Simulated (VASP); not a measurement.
# How k-mesh and smearing change a VASP run on Cr3B4, part 3 of 5

A convergence test on Cr3B4: the k-mesh and smearing. The series runs use PBEsol. The start is a cell from a database of measured crystal structures.

VASP 6.6.1; PBEsol, spin-polarised from a ferromagnetic start; plane waves and PAW (Cr_pv, B).

So far. Step 9 (K-mesh: 14 14 14): Against the run before the energy moves by +0.31 meV an atom and the pressure by +0.01 GPa, after 20 cycles in 1.9 min.

### Step 10. The k-mesh series as a table

This step: convergence of PBEsol results with the mesh; plane waves and PAW (VASP 6.6.1).

No new run; the numbers come from the runs before.

Differences are taken from the run with 14 14 14. Results of the series, by row:

```tsv
setting	status	energy less the reference (meV/atom)	pressure (GPa)	largest force difference (meV/Å)	moment (μB)	SCF cycles	wall time (s)
2 2 2	converged	110	-12.37	367.4	1.00e-4	18	4.2
3 3 3	converged	23.29	-12.89	417.5	1.46	19	4.8
4 4 4	converged	6.665	-14.92	181.2	0.2363	22	9.8
5 5 5	converged	-0.3631	-15.04	22.93	0.4213	20	10.6
7 7 7	converged	-1.548	-15.17	31.04	0	20	17.4
9 9 9	converged	-0.1877	-15.11	7.784	-8.00e-4	21	33
11 11 11	converged	-0.31	-15.13	5.663	-6.00e-4	20	50
14 14 14	converged	0	-15.12	0	0.0011	20	111
```

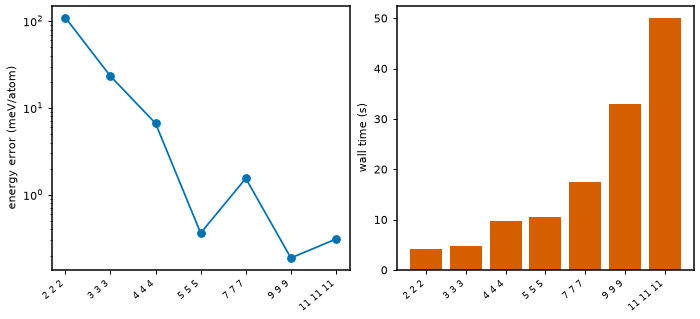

The energy error in size, against the reference run (errors under 0.01 are drawn at 0.01), and the wall time by setting.

### Step 11. Smearing: ISMEAR = 0, SIGMA = 0.01

This step: PBEsol, spin-polarised from a ferromagnetic start; plane waves and PAW (Cr_pv, B) (VASP 6.6.1).

Smearing steadies the sum over the Fermi surface at the price of an entropy term.

Contents of INCAR:

```
SYSTEM = Cr3B4
PREC = Accurate
ENCUT = 420
EDIFF = 1E-06
NELM = 100
ISMEAR = 0
SIGMA = 0.01
LREAL = .FALSE.
ALGO = Normal
GGA = PS
NBANDS = 40
ISPIN = 2
MAGMOM = 3 3 3 0 0 0 0
LASPH = .TRUE.
LMAXMIX = 4
LORBIT = 11
LWAVE = .FALSE.
LCHARG = .FALSE.
KPAR = 8
ISIF = 2
```

Contents of POSCAR:

```
Cr3B4
1.0
   -2.9520000000      0.0000000000      0.0000000000
    0.0000000000      2.9860000000      0.0000000000
    1.4760000000     -1.4930000000     -6.5100000000
Cr B
3 4
Direct
    0.8139000000      0.8139000000      0.6278000000
    0.1861000000      0.1861000000      0.3722000000
    0.5000000000      0.0000000000      0.0000000000
    0.6393000000      0.6393000000      0.2786000000
    0.3607000000      0.3607000000      0.7214000000
    0.0649000000      0.5649000000      0.1298000000
    0.9351000000      0.4351000000      0.8702000000
```

Contents of KPOINTS:

```
Automatic mesh
0
Gamma
9 9 9
0 0 0
```

PAW data sets: Cr_pv and B (PBE family, release 64).

The run is started by

```console
mpirun -np 8 vasp_std
```

The log of the run:

```text
[... set-up lines as in an earlier step ...]
 entering main loop
       N       E                     dE             d eps       ncg     rms          rms(c)
DAV:   1     0.473936735504E+03    0.47394E+03   -0.22053E+04 20272   0.118E+03
DAV:   2    -0.461156042321E+02   -0.52005E+03   -0.49122E+03 20304   0.395E+02
DAV:   3    -0.741825369772E+02   -0.28067E+02   -0.27272E+02 23136   0.102E+02
DAV:   4    -0.746881777396E+02   -0.50564E+00   -0.50354E+00 23456   0.129E+01
DAV:   5    -0.747046074669E+02   -0.16430E-01   -0.16425E-01 27536   0.204E+00    0.436E+01
DAV:   6    -0.681041576003E+02    0.66004E+01   -0.84433E+01 23376   0.825E+01    0.304E+01
DAV:   7    -0.773472515537E+02   -0.92431E+01   -0.78337E+01 23856   0.857E+01    0.342E+01
DAV:   8    -0.629475138241E+02    0.14400E+02   -0.18472E+01 24152   0.390E+01    0.955E+00
DAV:   9    -0.622793438544E+02    0.66817E+00   -0.17257E+00 23696   0.104E+01    0.335E+00
DAV:  10    -0.622939617626E+02   -0.14618E-01   -0.21945E-01 23568   0.258E+00    0.203E+00
DAV:  11    -0.622937835221E+02    0.17824E-03   -0.50473E-02 23296   0.186E+00    0.765E-01
DAV:  12    -0.622953522501E+02   -0.15687E-02   -0.77109E-03 23992   0.595E-01    0.144E-01
DAV:  13    -0.622954678843E+02   -0.11563E-03   -0.78207E-04 22896   0.188E-01    0.986E-02
DAV:  14    -0.622954891571E+02   -0.21273E-04   -0.98542E-05 24152   0.578E-02    0.495E-02
DAV:  15    -0.622954998998E+02   -0.10743E-04   -0.15696E-05 25048   0.279E-02    0.198E-02
DAV:  16    -0.622955024732E+02   -0.25735E-05   -0.69581E-06 23072   0.188E-02    0.741E-03
DAV:  17    -0.622955029515E+02   -0.47830E-06   -0.13649E-06 15112   0.790E-03
   1 F= -.62295503E+02 E0= -.62295414E+02  d E =-.178498E-03  mag=     0.3602
```

Run time: 33 s. Hardware: 8 MPI ranks of Intel Xeon 6975P-C (Granite Rapids), shared host; peak memory 3 GiB; 3.5 min of CPU time.

Parts of OUTCAR (step 11):

```text
   NELECT =      48.0000    total number of electrons

 E-fermi :  10.5551

 spin component 1
 k-point     1 :       0.0000    0.0000    0.0000
  band No.  band energies     occupation
    ...
     21       8.2663      1.00000
     22       9.8405      1.00000
     23       9.8771      1.00000
     24      10.2101      1.00000
     25      10.2208      1.00000
     26      10.8147      0.00000
     27      10.9350      0.00000
     28      11.7290      0.00000
     29      11.9048      0.00000
     30      12.1730      0.00000
    ...

 k-point     2 :       0.1111    0.0000    0.0000
  band No.  band energies     occupation
    ...
     21       8.8260      1.00000
     22       9.4803      1.00000
     23       9.5864      1.00000
     24      10.1632      1.00000
     25      10.3834      1.00000
     26      10.7054      0.00000
     27      10.8368      0.00000
     28      11.5003      0.00000
     29      11.7356      0.00000
     30      12.1188      0.00000
    ...

  Total       -4.9704538     -7.2976144     -4.0078187      0.0000000      0.0000000      0.0000000
  in kB     -138.7776339   -203.7531587   -111.9003646      0.0000000      0.0000000      0.0000000
  external PRESSURE =    -151.4770524 kB  Pullay stress =       0.0000000 kB

 POSITION                                       TOTAL-FORCE (eV/Angst)
 -----------------------------------------------------------------------------------
     -1.47600      1.49300     -4.08698         0.000000      0.000000     -0.262117
     -0.00000      0.00000     -2.42302        -0.000000      0.000000      0.262117
     -1.47600      0.00000      0.00000         0.000000      0.000000      0.000000
     -1.47600      1.49300     -1.81369        -0.000000     -0.000000     -0.184374
      0.00000      0.00000     -4.69631         0.000000      0.000000      0.184374
      0.00000      1.49300     -0.84500         0.000000      0.000000     -0.726131
     -1.47600      0.00000     -5.66500        -0.000000     -0.000000      0.726131
 -----------------------------------------------------------------------------------
    total drift:                                0.000000      0.000000     -0.000000

  FREE ENERGIE OF THE ION-ELECTRON SYSTEM (eV)
  ---------------------------------------------------
  free  energy   TOTEN  =       -62.2955029515 eV

  energy  without entropy=      -62.2953244531  energy(sigma->0) =      -62.29541370

 magnetization (x)
# of ion       s       p       d       tot
------------------------------------------
    1        0.000   0.000   0.129   0.130
    2        0.000   0.000   0.129   0.130
    3        0.000   0.000   0.106   0.106
    4       -0.001  -0.004   0.000  -0.005
    5       -0.001  -0.004   0.000  -0.005
    6       -0.001  -0.002   0.000  -0.003
    7       -0.001  -0.002   0.000  -0.003
--------------------------------------------------
tot         -0.003  -0.010   0.364   0.351

[... 7 parts as in an earlier step ...]

[... 15 further parts left out ...]
```

Numbers from this step:

```
electronic steps                                  : 17
irreducible k points                              : 125
free energy (TOTEN)                               : -62.2955 eV
energy at zero smearing                           : -62.2954 eV
Fermi energy                                      : 10.56 eV
pressure                                          : -15.15 GPa
moment of the cell, from the last line of the log : 0.3602 μB
```

Spin moment in the PAW sphere by atom:

```tsv
atom	spin moment in the PAW sphere (μB)
Cr1	0.130
Cr2	0.130
Cr3	0.106
B4	-0.005
B5	-0.005
B6	-0.003
B7	-0.003
```

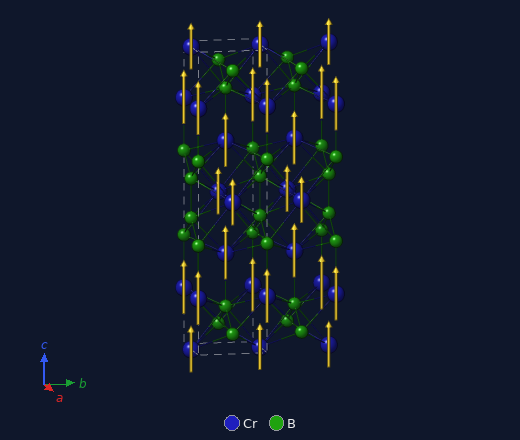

Spin moment in the PAW sphere as arrows, the longest 0.13 μB. Up and down stand for the sign. Arrows give size and sign along the axis of quantisation, drawn up and down the page. 1×2×1 conventional cells are drawn. Some periodic images of atoms are drawn too.

The series starts at -8.8993 eV an atom and -15.15 GPa, after 17 cycles in 33 s. The entropy term T·S comes to 0.03 meV an atom in size.

### Step 12. Smearing: ISMEAR = 0, SIGMA = 0.05

INCAR: that of step 11 with these lines changed.

```diff
@@ -6,3 +6,3 @@
 ISMEAR = 0
-SIGMA = 0.01
+SIGMA = 0.05
 LREAL = .FALSE.
```

POSCAR is that of step 11.

KPOINTS is that of step 11.

The run is started by

```console
mpirun -np 8 vasp_std
```

The log of the run:

```text
[... set-up lines as in an earlier step ...]
 entering main loop
       N       E                     dE             d eps       ncg     rms          rms(c)
DAV:   1     0.473934848320E+03    0.47393E+03   -0.22053E+04 20272   0.118E+03
DAV:   2    -0.461186323997E+02   -0.52005E+03   -0.49121E+03 20304   0.395E+02
DAV:   3    -0.741845134081E+02   -0.28066E+02   -0.27271E+02 23136   0.102E+02
DAV:   4    -0.746903116383E+02   -0.50580E+00   -0.50373E+00 23456   0.129E+01
[...]
DAV:  19    -0.622985583324E+02   -0.42262E-05   -0.75050E-06 23192   0.179E-02    0.644E-03
DAV:  20    -0.622985600276E+02   -0.16952E-05   -0.27723E-06 17536   0.101E-02    0.447E-03
DAV:  21    -0.622985607675E+02   -0.73993E-06   -0.12880E-06 14048   0.770E-03
   1 F= -.62298561E+02 E0= -.62295181E+02  d E =-.676041E-02  mag=     0.2050
```

Wall time 40 s (8 MPI ranks); peak memory 3.1 GiB; 4.2 min of CPU time.

From OUTCAR (step 12):

```text
  Total       -4.9472519     -7.3220565     -4.0280403      0.0000000      0.0000000      0.0000000
  in kB     -138.1298245   -204.4355953   -112.4649616      0.0000000      0.0000000      0.0000000
  external PRESSURE =    -151.6767938 kB  Pullay stress =       0.0000000 kB

 POSITION                                       TOTAL-FORCE (eV/Angst)
 -----------------------------------------------------------------------------------
     -1.47600      1.49300     -4.08698         0.000000     -0.000000     -0.268667
     -0.00000      0.00000     -2.42302        -0.000000      0.000000      0.268667
     -1.47600      0.00000      0.00000         0.000000      0.000000      0.000000
     -1.47600      1.49300     -1.81369         0.000000      0.000000     -0.177349
      0.00000      0.00000     -4.69631        -0.000000     -0.000000      0.177349
      0.00000      1.49300     -0.84500         0.000000      0.000000     -0.733163
     -1.47600      0.00000     -5.66500        -0.000000      0.000000      0.733163
 -----------------------------------------------------------------------------------
    total drift:                                0.000000      0.000000     -0.000000

  FREE ENERGIE OF THE ION-ELECTRON SYSTEM (eV)
  ---------------------------------------------------
  free  energy   TOTEN  =       -62.2985607675 eV

  energy  without entropy=      -62.2918003559  energy(sigma->0) =      -62.29518056

 magnetization (x)
# of ion       s       p       d       tot
------------------------------------------
    1        0.000   0.000   0.074   0.074
    2        0.000   0.000   0.074   0.074
    3        0.000   0.000   0.064   0.064
    4       -0.001  -0.002   0.000  -0.003
    5       -0.001  -0.002   0.000  -0.003
    6       -0.000  -0.001   0.000  -0.002
    7       -0.000  -0.001   0.000  -0.002
--------------------------------------------------
tot         -0.002  -0.006   0.212   0.204

[... 2 parts as in an earlier step ...]

[... 1 further part left out ...]
[key lines of the parts left out:]
E-fermi :  10.5494
```

Against the run before the energy at zero width moves by +0.03 meV an atom and the pressure by -0.02 GPa, after 21 cycles in 40 s. The entropy term T·S comes to 0.97 meV an atom in size.

### Step 13. Smearing: ISMEAR = 0, SIGMA = 0.1

INCAR: that of step 12 with these lines changed.

```diff
@@ -6,3 +6,3 @@
 ISMEAR = 0
-SIGMA = 0.05
+SIGMA = 0.1
 LREAL = .FALSE.
```

POSCAR is that of step 12.

KPOINTS is that of step 12.

The run is started by

```console
mpirun -np 8 vasp_std
```

The log of the run:

```text
[... set-up lines as in an earlier step ...]
 entering main loop
       N       E                     dE             d eps       ncg     rms          rms(c)
DAV:   1     0.473929830276E+03    0.47393E+03   -0.22053E+04 20272   0.118E+03
DAV:   2    -0.461271814513E+02   -0.52006E+03   -0.49121E+03 20304   0.395E+02
DAV:   3    -0.741913729639E+02   -0.28064E+02   -0.27270E+02 23136   0.102E+02
DAV:   4    -0.746972114230E+02   -0.50584E+00   -0.50375E+00 23456   0.129E+01
[...]
DAV:  20    -0.623089412185E+02   -0.41091E-05   -0.59104E-06 21824   0.151E-02    0.562E-03
DAV:  21    -0.623089422797E+02   -0.10611E-05   -0.26242E-06 17888   0.106E-02    0.289E-03
DAV:  22    -0.623089424715E+02   -0.19181E-06   -0.10526E-06 13096   0.709E-03
   1 F= -.62308942E+02 E0= -.62295546E+02  d E =-.267930E-01  mag=    -0.0001
```

It took 42 s on 8 MPI ranks; peak memory 3.1 GiB; 4.5 min of CPU time.

Parts of OUTCAR (step 13):

```text
  Total       -4.9406802     -7.3225323     -4.0305725      0.0000000      0.0000000      0.0000000
  in kB     -137.9463385   -204.4488788   -112.5356629      0.0000000      0.0000000      0.0000000
  external PRESSURE =    -151.6436267 kB  Pullay stress =       0.0000000 kB

 POSITION                                       TOTAL-FORCE (eV/Angst)
 -----------------------------------------------------------------------------------
     -1.47600      1.49300     -4.08698         0.000000      0.000000     -0.268129
     -0.00000      0.00000     -2.42302        -0.000000     -0.000000      0.268129
     -1.47600      0.00000      0.00000         0.000000      0.000000      0.000000
     -1.47600      1.49300     -1.81369         0.000000      0.000000     -0.178005
      0.00000      0.00000     -4.69631        -0.000000     -0.000000      0.178005
      0.00000      1.49300     -0.84500         0.000000      0.000000     -0.732629
     -1.47600      0.00000     -5.66500        -0.000000     -0.000000      0.732629
 -----------------------------------------------------------------------------------
    total drift:                                0.000000     -0.000000     -0.000000

  FREE ENERGIE OF THE ION-ELECTRON SYSTEM (eV)
  ---------------------------------------------------
  free  energy   TOTEN  =       -62.3089424715 eV

  energy  without entropy=      -62.2821494431  energy(sigma->0) =      -62.29554596

 magnetization (x)
# of ion       s       p       d       tot
------------------------------------------
    1       -0.000  -0.000  -0.001  -0.001
    2       -0.000  -0.000  -0.001  -0.001
    3        0.000   0.000  -0.000  -0.000
    4        0.000   0.000   0.000   0.000
    5        0.000   0.000   0.000   0.000
    6        0.000  -0.000   0.000   0.000
    7        0.000  -0.000   0.000   0.000
--------------------------------------------------
tot          0.000   0.000  -0.001  -0.001

[... 2 parts as in an earlier step ...]

[... 1 further part left out ...]
[key lines of the parts left out:]
E-fermi :  10.5507
```

Against the run before the energy at zero width moves by -0.05 meV an atom while the pressure stays within 0.01 GPa, after 22 cycles in 42 s. The entropy term T·S comes to 3.83 meV an atom in size.

### Step 14. Smearing: ISMEAR = 0, SIGMA = 0.2

INCAR: that of step 13 with these lines changed.

```diff
@@ -6,3 +6,3 @@
 ISMEAR = 0
-SIGMA = 0.1
+SIGMA = 0.2
 LREAL = .FALSE.
```

POSCAR is that of step 13.

KPOINTS is that of step 13.

The run is started by

```console
mpirun -np 8 vasp_std
```

The log of the run:

```text
[... set-up lines as in an earlier step ...]
 entering main loop
       N       E                     dE             d eps       ncg     rms          rms(c)
DAV:   1     0.473909487150E+03    0.47391E+03   -0.22053E+04 20272   0.118E+03
DAV:   2    -0.461590329582E+02   -0.52007E+03   -0.49120E+03 20304   0.395E+02
DAV:   3    -0.742199740492E+02   -0.28061E+02   -0.27265E+02 23136   0.102E+02
DAV:   4    -0.747258169167E+02   -0.50584E+00   -0.50373E+00 23456   0.129E+01
[...]
DAV:  19    -0.623477309939E+02   -0.28002E-05   -0.39887E-06 20232   0.133E-02    0.638E-03
DAV:  20    -0.623477323014E+02   -0.13075E-05   -0.22391E-06 16808   0.113E-02    0.350E-03
DAV:  21    -0.623477326230E+02   -0.32164E-06   -0.69562E-07 11728   0.554E-03
   1 F= -.62347733E+02 E0= -.62296533E+02  d E =-.102400E+00  mag=    -0.0000
```

Wall time 40 s (8 MPI ranks); peak memory 3.1 GiB; 4.2 min of CPU time.

From OUTCAR (step 14):

```text
  Total       -4.8709627     -7.2038709     -4.0276025      0.0000000      0.0000000      0.0000000
  in kB     -135.9997924   -201.1357923   -112.4527382      0.0000000      0.0000000      0.0000000
  external PRESSURE =    -149.8627743 kB  Pullay stress =       0.0000000 kB

 POSITION                                       TOTAL-FORCE (eV/Angst)
 -----------------------------------------------------------------------------------
     -1.47600      1.49300     -4.08698        -0.000000     -0.000000     -0.270024
     -0.00000      0.00000     -2.42302         0.000000      0.000000      0.270024
     -1.47600      0.00000      0.00000         0.000000      0.000000      0.000000
     -1.47600      1.49300     -1.81369         0.000000      0.000000     -0.179363
      0.00000      0.00000     -4.69631         0.000000      0.000000      0.179363
      0.00000      1.49300     -0.84500        -0.000000      0.000000     -0.728471
     -1.47600      0.00000     -5.66500         0.000000     -0.000000      0.728471
 -----------------------------------------------------------------------------------
    total drift:                                0.000000     -0.000000     -0.000000

  FREE ENERGIE OF THE ION-ELECTRON SYSTEM (eV)
  ---------------------------------------------------
  free  energy   TOTEN  =       -62.3477326230 eV

  energy  without entropy=      -62.2453329720  energy(sigma->0) =      -62.29653280

 magnetization (x)
# of ion       s       p       d       tot
------------------------------------------
    1       -0.000  -0.000  -0.000  -0.000
    2       -0.000  -0.000  -0.000  -0.000
    3        0.000   0.000   0.001   0.001
    4       -0.000  -0.000   0.000  -0.000
    5       -0.000  -0.000   0.000  -0.000
    6       -0.000  -0.000   0.000  -0.000
    7       -0.000  -0.000   0.000  -0.000
--------------------------------------------------
tot         -0.000  -0.000   0.001   0.001

[... 2 parts as in an earlier step ...]

[... 1 further part left out ...]
[key lines of the parts left out:]
E-fermi :  10.5470
```

Against the run before the energy at zero width moves by -0.14 meV an atom and the pressure by +0.18 GPa, after 21 cycles in 40 s. The entropy term T·S comes to 14.63 meV an atom in size.

(Continued in part 4 of 5.)

[Lines on the potential files, build, host, timing and source positions are cut from VASP's logs without a mark.]

[Logs are printed without paths, hosts, clocks, repeated set-up lines and the standing remarks that a program may print on its own settings, such as how far it seeks lower states.]

[Hosts, paths, dates, database ids (printed as entryN), source tags and the programs' standing remarks are cut or masked in the printed files.]

[A measured line is paired with the nearest computed mode of its activity, which favours agreement.]

[In band tables of VASP the shares of atoms and orbitals are scaled to a sum of 1 inside the atoms' spheres.]
